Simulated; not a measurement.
# SiC: phonon dispersion

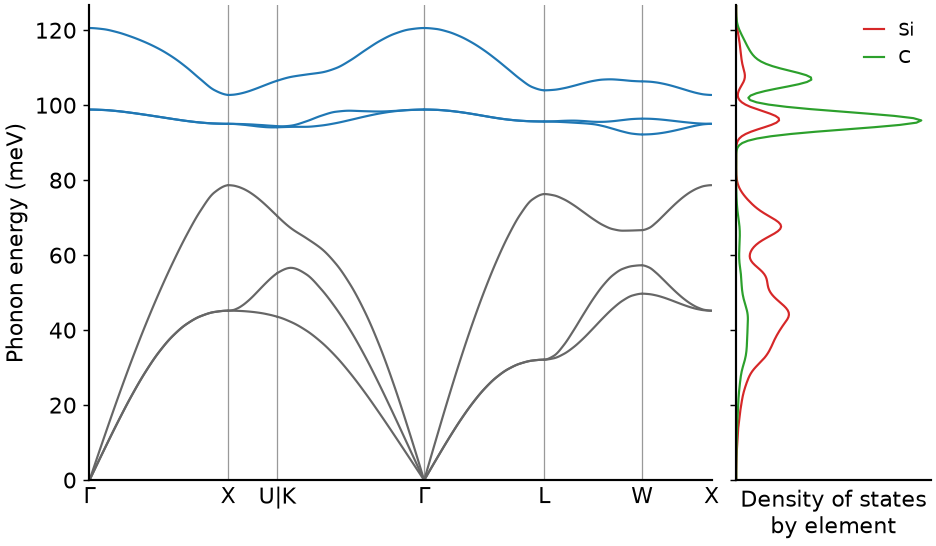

Moissanite 3C (SiC) in the cubic space group F4̄3m, a = 4.329 Å. The plot shows phonons computed with LDA from force constants that density-functional perturbation theory gave on 4 × 4 × 4 wavevectors, at the computed lattice constants. Acoustic and optical branches have colours of their own. The density of states beside it is slightly smoothed.

The primitive cell holds two atoms, which makes six branches: three acoustic ones and three optical ones. A gap from 78.7 to 92.2 meV parts the acoustic from the optical branches. Si has most of the kinetic energy under the gap (about 85 %), C over it (about 85 %). Half of the modes lie below 78.7 meV, and the density of states is highest near 96.0 meV. The slopes of the acoustic branches next to Γ give speeds of sound towards X of 8.1 km/s for the two transverse waves and 11.4 km/s for the longitudinal one. At 300 K the thermal energy kT corresponds to 25.9 meV; the harmonic heat capacity then reaches 54 % of the classical 3R per mole of atoms. Close to Γ the long-range electric field of the longitudinal optical vibrations matters: towards X the highest mode starts at 120.6 meV, while without that field no zone-centre mode would lie above 98.9 meV.

Measured cost: 48 s on 4 threads of Arm Neoverse V2, shared host (DFPT phonons, LDA, SiC, 2 atoms, k-mesh 12×12×12, cutoff 420 eV, q-mesh 4×4×4).
